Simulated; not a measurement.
# Si_Ga in Ga2O3 (C2/m): charge-transition levels and formation energies

Charge states of Si_Ga in Ga2O3 (C2/m), set against the band edges. Model: a cell of 120 host atoms with 1 Ga taken out and 1 Si put in.

Main program and level: unnamed code; place-levels on r2SCAN runs: charge-transition levels and formation energies with image-charge correction and potential alignment at the atomic sites; PAW set soft_1.

**Measured values to reproduce.**

For Ga2O3, monoclinic beta ((100) platelet, literature value), “Theoretical and experimental investigation of optical absorption anisotropy in beta-Ga2O3” (2015, arxiv:1511.02601) quotes earlier work: band gap (optical absorption edge, E parallel to c, earlier work of 1997) 4.52 eV [Literature absorption edge quoted from earlier work; temperature and doping not stated].

Report form: the programs' logs are mostly left out.

**1. The starting structure**

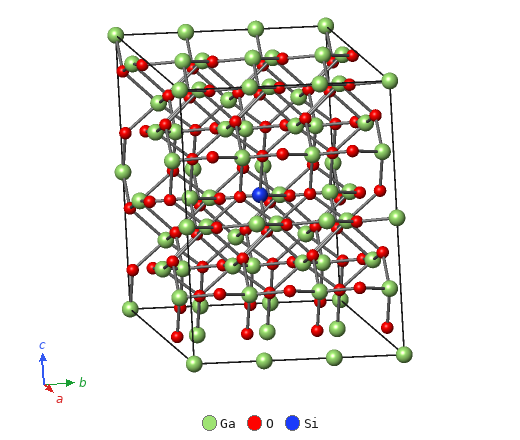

The cell as given, slightly off an axis (gallium green, oxygen red, silicon blue). Bonds to atoms that aren't drawn are left out. Some periodic images of atoms are drawn too.

The cell holds 120 atoms: 47 Ga, 72 O and 1 Si. Its edges and angles: a = 12.253 Å, b = 9.117 Å, c = 11.616 Å, α = 90.0°, β = 103.8°, γ = 90.0°. It derives from Ga2O3 (space group C2/m). Nearest the centre at fractional (0.591, 0.500, 0.397): Si48 at 0.00 Å, O78 at 1.83 Å, O90 at 1.84 Å, O50 at 1.84 Å, O56 at 1.87 Å, Ga88 at 3.04 Å, Ga8 at 3.04 Å, Ga42 at 3.28 Å.

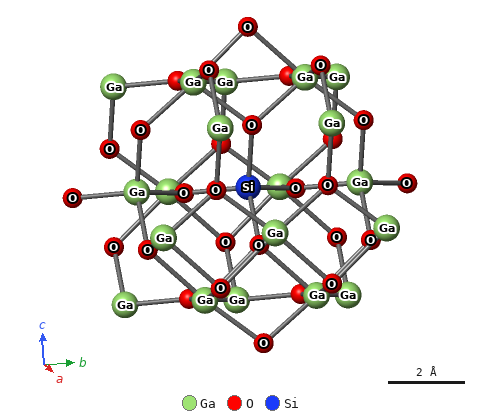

The atoms within 5 Å of the centre.

Screening for the image-charge correction: ε∞ = (4.07, 4.18, 4.18), ε0 = principal values (10.78, 10.83, 13.86), computed on the host (DFPT, PBEsol, on the r2SCAN cell), and a cell off the functional's own equilibrium shifts the ionic part.

The cell's shortest repeat is 9.1 Å.

**2. What was run first**

Levels follow from differences of total energies between charge states, each relaxed by itself.

Each atom starts 0.05 Å or so off its site in a random direction: a symmetric start keeps its symmetry, and would miss off-centre moves and Jahn–Teller distortions. Forces are taken at one point at (¼, ¼, ¼). The cell holds 1 electron more than the neutral one, with a uniform background that keeps it neutral on the whole.

The sampling was tested on the host first: at the k-points planned (1x1x1 shifted 0.25 0.25 0.25) its energy lies 0.000 eV an atom from the dense-mesh value, under the bound of 0.02 eV set for this test; that bounds the host's error, not the defect's.

One state's input; the others differ in charge, spin, start and seed, and in occupations where the table says so.

File qm1.relax/input.yaml:

```yaml
crystal:
  lattice:
    - [12.25319083, 0.0, -0.00523009]
    - [0.0, 9.11688287, 0.0]
    - [-2.76692459, 0.0, 11.28190484]
  atoms:
    - { symbol: Ga, position: [0.34129147, 0.0, 0.34277278] }
    - { symbol: Ga, position: [0.84129147, 0.16666667, 0.34277278] }
[... 5 atom lines left out ...]
    - { symbol: Ga, position: [0.5905239, 0.16666667, 0.39740365] }
[... 32 atom lines left out ...]
    - { symbol: Ga, position: [0.34129147, 0.33333333, 0.34277278] }
    - { symbol: Ga, position: [0.84129147, 0.5, 0.34277278] }
[... 1 atom line left out ...]
    - { symbol: Ga, position: [0.65870853, 0.33333333, 0.15722722] }
[... 3 atom lines left out ...]
    - { symbol: Si, position: [0.5905239, 0.5, 0.39740365] }
[... 1 atom line left out ...]
    - { symbol: O, position: [0.503746, 0.33333333, 0.37190185] }
    - { symbol: O, position: [0.496254, 0.33333333, 0.12809815] }
[... 1 atom line left out ...]
    - { symbol: O, position: [0.32666853, 0.5, 0.21823812] }
[... 2 atom lines left out ...]
    - { symbol: O, position: [0.67333147, 0.5, 0.28176188] }
[... 2 atom lines left out ...]
    - { symbol: O, position: [0.33580996, 0.5, 0.44544077] }
    - { symbol: O, position: [0.83580996, 0.33333333, 0.44544077] }
[... 3 atom lines left out ...]
    - { symbol: Ga, position: [0.65870853, 0.33333333, 0.65722722] }
[... 13 atom lines left out ...]
    - { symbol: O, position: [0.66419004, 0.5, 0.55455923] }
[... 2 atom lines left out ...]
    - { symbol: Ga, position: [0.34129147, 0.66666667, 0.34277278] }
[... 2 atom lines left out ...]
    - { symbol: Ga, position: [0.65870853, 0.66666667, 0.15722722] }
[... 3 atom lines left out ...]
    - { symbol: Ga, position: [0.5905239, 0.83333333, 0.39740365] }
[... 1 atom line left out ...]
    - { symbol: O, position: [0.503746, 0.66666667, 0.37190185] }
    - { symbol: O, position: [0.496254, 0.66666667, 0.12809815] }
[... 8 atom lines left out ...]
    - { symbol: O, position: [0.83580996, 0.66666667, 0.44544077] }
[... 3 atom lines left out ...]
    - { symbol: Ga, position: [0.65870853, 0.66666667, 0.65722722] }
[... 15 atom lines left out ...]
    - { symbol: O, position: [0.83580996, 0.66666667, 0.94544077] }
  host:
    repeats: [1, 3, 2]
    atoms:
      - { symbol: Ga, position: [0.34129147, 0.0, 0.68554557] }
      - { symbol: Ga, position: [0.84129147, 0.5, 0.68554557] }
      # ... 18 more atoms of the perfect host
total_charge: -1
basis:
  ecutwfc: 500
  xc_grid: 2
hamiltonian:
  xc: r2scan
  pseudopotentials: { kind: paw, paw: { folder: soft_1 } }
kpoints:
  mp_grid: { grid: [1, 1, 1], shift: [0.25, 0.25, 0.25] }
scf:
  occupations: { method: fixed }
  max_iter: 80
output:
  forces: true
  charged_corrections:
    epsilon: [4.07, 4.18, 4.18]
    static_epsilon: [[11.02, 0.0, -0.83], [0.0, 10.83, 0.0], [-0.83, 0.0, 13.62]]
    defect_position: [0.590524, 0.5, 0.397404]
relax:
  f_tol: 0.02
  max_steps: 80
  random_displacement: { amplitude: 0.05, seed: 636 }
checkpoint:
  write: "../qm1.relax.run"
  compress: false
  write_wavefunctions: true
  write_every: 100000
```

On the command line:

```sh
$ dft run input.yaml --threads 32 --pin off --max-ram 56524MiB --backend cuda --events-out ev --progress --plain --runs-dir out --max-vram 78GiB
```

The relaxed structure is kept and the sampling changed to a 2×2×2 shifted mesh.

The run of this state that the levels use, under r2SCAN:

File qm1.point/input.yaml:

```yaml
crystal:
  checkpoint: "../qm1.relax.run"
  host: checkpoint
total_charge: -1
basis:
  ecutwfc: 500
  xc_grid: 2
hamiltonian:
  xc: r2scan
  pseudopotentials: { kind: paw, paw: { folder: soft_1 } }
kpoints:
  mp_grid: { grid: [2, 2, 2], shift: [0.5, 0.5, 0.5] }
scf:
  occupations: { method: fermi_dirac, width: 0.01 }
  max_iter: 80
output:
  forces: true
  eigenvalues: true
  charged_corrections:
    epsilon: [4.07, 4.18, 4.18]
    static_epsilon: [[11.02, 0.0, -0.83], [0.0, 10.83, 0.0], [-0.83, 0.0, 13.62]]
    defect_position: [0.590524, 0.5, 0.397404]
  eigenstates: { localisation: true }
  populations: true
  band_densities: [{ bands: [v1, v1] }, { bands: [c1, c1] }]
  write_density: true
  write_potential: true
  volumetric_format: npy
  elf: true
checkpoint:
  read: "../qm1.relax.run"
  write: "../qm1.point.run"
  compress: false
  write_wavefunctions: false
  write_every: 100000
```

Relaxations under r2SCAN at one point at (¼, ¼, ¼); times on 1 × NVIDIA GB200 with 32 threads of Arm Neoverse V2, shared host:

```
charge  moment (μB)  occupations    outcome  steps  largest displacement against the far atoms (Å)  time
    −1            0        fixed  converged      7                                            0.23  11 s
     0            1        fixed  converged      6                                            0.23  17 s
    +1            0        fixed  converged      6                                            0.23  10 s
    −1            2        fixed  converged      8                                            0.23  20 s
```

Single points under r2SCAN at a 2×2×2 shifted mesh; times on 1 × NVIDIA GB200 with 32 threads of Arm Neoverse V2, shared host:

```
charge  moment (μB)  occupations    outcome  time
    −1            0  fermi-dirac  converged   8 s
     0            1  fermi-dirac  converged  18 s
    +1            0  fermi-dirac  converged   7 s
    −1            2  fermi-dirac  converged  18 s
```

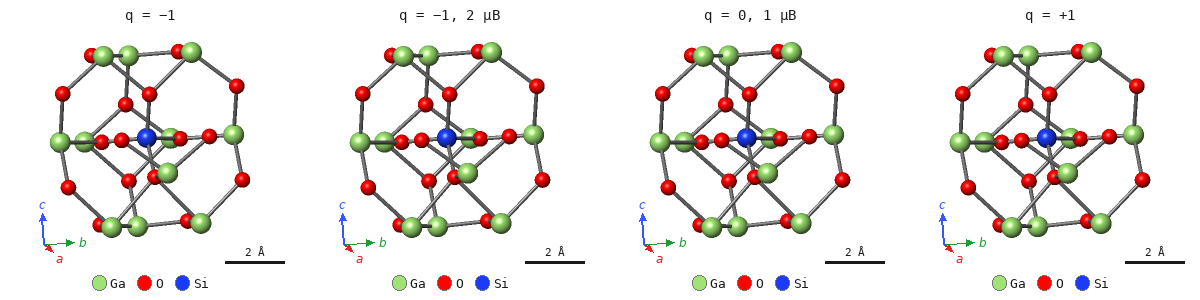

The structures near the centre after relaxation with r2SCAN, by charge.

Distances (Å) from Si48 to the nearest atoms after relaxation with r2SCAN:

```
charge  moment (μB)      1.      2.      3.      4.       5.       6.
    −1            0  O 1.64  O 1.65  O 1.65  O 1.66  Ga 3.02  Ga 3.02
    −1            2  O 1.64  O 1.65  O 1.65  O 1.66  Ga 3.02  Ga 3.02
     0            1  O 1.65  O 1.65  O 1.65  O 1.66  Ga 3.02  Ga 3.02
    +1            0  O 1.65  O 1.65  O 1.65  O 1.66  Ga 3.02  Ga 3.02
```

**3. Levels against the band edges, r2SCAN**

A charged cell interacts with its images and the background, and its potential has another zero than the host's. place-levels removes the first by a point-charge model, screened by the static dielectric constant since the ions have relaxed around the charge, and the second by comparing potentials at atoms far from the defect.

The host is a run of the defect-free crystal in the same cutoffs, grids and k-points, so that basis and sampling errors cancel in part in the differences. Its band edges come from a run of the primitive cell that searches the zone for them. The host is run in a cell of 20 atoms on a matching mesh. Chemical potentials are energies per atom of Ga (alpha-Ga (Cmce)) and Si (diamond), run with the same functional and cutoff.

File levels.point.yaml:

```yaml
host:
  run: host.point.run
  levels_from: { run: edges.point.run }
states: [qm1.point.run, q0_M1.point.run, qp1.point.run, qm1_M2.point.run]
geometry_from:
  qm1.point.run: qm1.relax.run
  q0_M1.point.run: q0_M1.relax.run
  qp1.point.run: qp1.relax.run
  qm1_M2.point.run: qm1_M2.relax.run
  host.point.run: host.relax.run
chemical_potentials:
  Ga:
    energy: -3790.270342
    dataset: <sha256 of the dataset>
  Si:
    energy: -639.06578
    dataset: <sha256 of the dataset>
epsilon: [4.07, 4.18, 4.18]
static_epsilon:
  - [11.02, 0.0, -0.83]
  - [0.0, 10.83, 0.0]
  - [-0.83, 0.0, 13.62]
vertical:
  - { from: qm1.point.run, to: qm1.point_neutral.run }
  - { from: qp1.point.run, to: qp1.point_neutral.run }
  - { from: qm1_M2.point.run, to: qm1_M2.point_neutral.run }
```

On the command line:

```sh
$ dft place-levels levels.point.yaml -- --threads 32 --pin off --max-ram 56524MiB --backend cuda --max-vram 78GiB
```

The job ended after 0.53 s (32 threads of Arm Neoverse V2, shared host).

Levels between the charges placed, in eV above the valence top:

```
        gap (eV)  (+1/0)  (0/−1)
r2SCAN      3.04    3.05    3.04
```

Corrections by state:

```
charge  moment (μB)  image terms and alignment (eV)  band filling (eV)                                  ε used  over the lowest of its charge, as the program ranks them, band filling apart (eV)
    +1          0.0                           0.103                  -  principal values (10.78, 10.83, 13.86)                                                                              0.000
     0          1.0                           0.000             -0.606                                       -                                                                              0.000
    −1          0.0                           0.101             -1.429  principal values (10.78, 10.83, 13.86)                                                                              0.000
    −1          2.0                           0.100                  -  principal values (10.78, 10.83, 13.86)                                                                              0.944
```

The charged structures listed were also run neutral, and place-levels reads from each pair, by the potential or the spins, how wide the charge is by which they differ; that can be the carrier of either run.

```
charge  rms radius (Å)  spread where it is widest against the cell (Å)  wide from (Å)  reading
    +1             8.7                                            4.40           1.58     wide
    −1             8.7                                            5.75           2.06     wide
```

The neutral runs of these pairs need not share the spin of the lowest neutral state, and very wide values only mean spread over the cell.

From the program's caveats on the states, each cut to its opening words:

- charge +1, −1 (2 μB): it parts from the run at its places by a charge that spreads by about 4.4 Å along one vector (1.6 Å or more is wide), by its potential at epsilon [4.07, 4.18, [...]
- charge +1, 0 (1 μB): its displacements don't fall off away from the defect: farther atoms stand 0.012 Å off the host's places
- charge 0 (1 μB): a band-filling correction moves a carrier to the host's band edge, which changes its energy by -0.606 eV
- charge 0 (1 μB): its moments are held at its close (magnetization.spin_locking), by a field of 0.066 eV a Bohr magneton, and its energy and levels are of the state that this [...]
- charge 0 (1 μB), −1 (2 μB): flagged: stability check not made
- charge −1: it parts from the run at its places by a charge that spreads by about 5.7 Å along one vector (2.1 Å or more is wide), by its potential at epsilon [4.07, 4.18, [...]
- charge −1: a band-filling correction moves a carrier to the host's band edge, which changes its energy by -1.429 eV
- charge −1: its alignment with the host at atomic sites is doubtful: the mean over the far sites moves by -0.0691 eV from their farther parts to their nearer, more than [...]
- charge −1: its displacements don't fall off away from the defect: farther atoms stand 0.013 Å off the host's places
- charge −1 (2 μB): its alignment with the host at atomic sites is doubtful: the mean over the far sites moves by -0.0687 eV from their farther parts to their nearer, more than [...]
- charge −1 (2 μB): its moments are held at its close (magnetization.spin_locking), by a field of 0.543 eV a Bohr magneton, and its energy and levels are of the state that this [...]

Chemical potentials of the elements' reference phases, run alike. Formation energy by charge state (elemental references; gap 3.04 eV):

```
charge  at valence top (eV)  at conduction bottom (eV)  correction included (eV)
    +1                -4.48                      -1.45                      0.10
     0                -1.44                      -1.44                     -0.61
    −1                 1.61                      -1.43                     -1.33
```

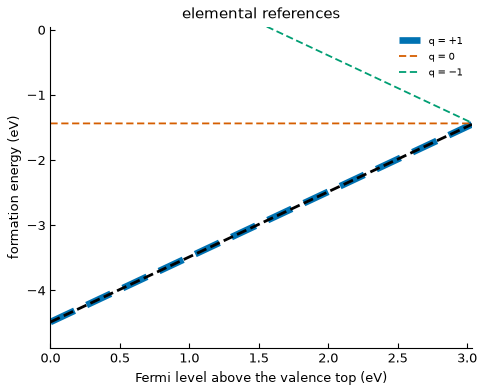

Formation energy against Fermi level; the thick line follows the lowest charge state.

Charge transition levels, in eV, zero at the valence-band top of the host:

```
       conduction bottom  valence top
Si_Ga               3.04         0.00
```

```
         level  energy (eV)
Si_Ga  (+1/−1)         3.05
```

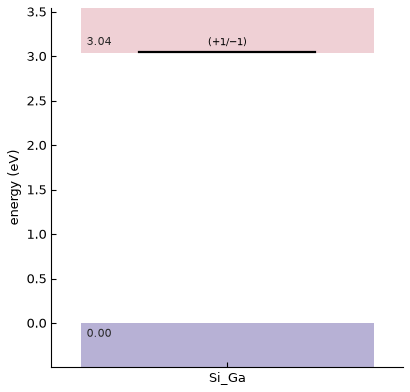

Charge transition levels. Shaded: valence and conduction bands.

**4. Effect of the sampling**

The relaxations' own energies give the levels at their sampling, for comparison.

File levels.relax_mesh.yaml:

```yaml
host:
  run: host.relax.run
  levels_from: { run: edges.relax.run }
states: [qm1.relax.run, q0_M1.relax.run, qp1.relax.run, qm1_M2.relax.run]
chemical_potentials:
  Ga:
    energy: -3790.270342
    dataset: <sha256 of the dataset>
  Si:
    energy: -639.06578
    dataset: <sha256 of the dataset>
```

On the command line:

```sh
$ dft place-levels levels.relax_mesh.yaml -- --threads 32 --pin off --max-ram 56524MiB --backend cuda --max-vram 78GiB
```

Wall time 0.18 s (32 threads).

Levels between neighbouring charges, in eV above the valence top:

```
                        gap (eV)  (+1/0)  (0/−1)
one point at (¼, ¼, ¼)      3.04    3.05    3.04
  a 2×2×2 shifted mesh      3.04    3.05    3.04
```

Going from one point at (¼, ¼, ¼) to a 2×2×2 shifted mesh moves formation energies against the elements by up to 0.00 eV; band-filling terms, which differ between samplings, are in these energies.

**5. Summary of results**

* gap of the host: 3.04 eV (r2SCAN)
* level (plus 1/0): 3.05 eV above the valence top, past the conduction bottom, not a change between lowest states (3.66 eV above the valence top without the band-filling term)
* level (0/minus 1): 3.04 eV above the valence top, past the conduction bottom, not a change between lowest states (3.87 eV above the valence top without the band-filling term)
* lowest of the charges placed, just above the valence top (0.02 eV): +1
* lowest of the charges placed, just below the conduction bottom (0.02 eV): +1
* lowest formation energy at mid-gap of the charges run, elemental references: -2.97 eV

Of the charges placed (−1, 0 and +1), +1 is the lowest from 0.02 eV above the valence top to 0.02 eV below the conduction bottom, a gap of 3.04 eV. Charges above +1 were not placed, so these runs say nothing of levels that involve them. States placed: +1 at 0 μB; 0 at 1 μB; −1 at 0 μB and 2 μB. Other spin states or structures, where not listed, weren't placed. The program finds carriers beyond a band edge of the host and adds a band-filling term at charge −1 (-1.43 eV) and 0 (-0.61 eV); steps to such a charge show no bound level, and a defect level inside a band would be read the same way. Si is taken at its element; compounds, which aren't counted here, bound the chemical potentials and would shift these formation energies. The lowest formation energy (elemental references) is negative across the gap, so the defect would form by itself: these chemical potentials lie beyond what competing compounds allow, or the host is unstable against it. Going from one point at (¼, ¼, ¼) to a 2×2×2 shifted mesh moves formation energies against the elements by up to 0.00 eV; band-filling terms, which differ between samplings, are in these energies. The program doubts the alignment of potentials for at least one state, a sign that the cell is small. Limits: r2SCAN makes the gap too small and tends to spread out bound carriers; where a gas molecule sets a chemical potential or the host's formation energy, its binding is uncorrected.

Comparison with the measured values:

| quantity | measured | r2SCAN |
| --- | --- | --- |
| band gap (least gap of the host; the measured gap is an optical one, which needn't be the least gap) (eV) | 4.52 | 3.04 (-1.48 eV) |

Measured values from arxiv:1511.02601 (2015).

How well it matches: The band gap is off by -1.48 eV: a clear miss. Local and semilocal functionals usually give gaps below the measured ones. An optical gap can lie under the band gap by the exciton's binding. Zero-point and thermal motion shift the measured gap.

[Logs are printed without paths, hosts, clocks, repeated set-up lines and the standing remarks that a program may print on its own settings, such as how far it seeks lower states.]

[Hosts, paths, dates, database ids (printed as entryN), source tags and the programs' standing remarks are cut or masked in the printed files.]

[Where a table of states has a column of steps, it counts the stored structures, which are thinned; the runs took as many ionic steps or more.]

[A defect's name tells the site on which it was built; relaxed atoms can leave that site.]

[For some hosts the program warned that the k-mesh of the response run may be too coarse for force constants and the static dielectric constant; such warnings are not shown here.]
